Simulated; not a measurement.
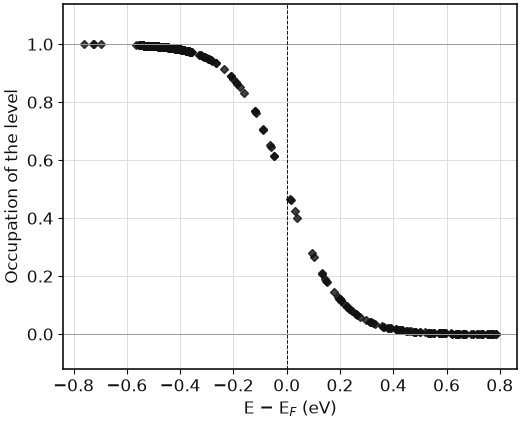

Occupations of the one-electron levels of the k mesh against their energy, from a run on EuMg$_{2}$Bi$_{2}$, space group P-3m1 (No. 164), 10 atoms in the cell, with the program.

### Which smearing scheme was used (Fermi-Dirac, Gaussian, Methfessel-Paxton or cold), and about what width?

Fermi-Dirac smearing with a width of 0.1 eV. The occupations stay between 0 and 1 and have long exponential tails; the slope at the Fermi level is 1/(4 × width).

Timing: the run behind this (10 atoms in its input) took 2.8 min of wall time on one thread of Intel Xeon 6975P-C (Granite Rapids). The host was shared with other jobs. The program was a development build.
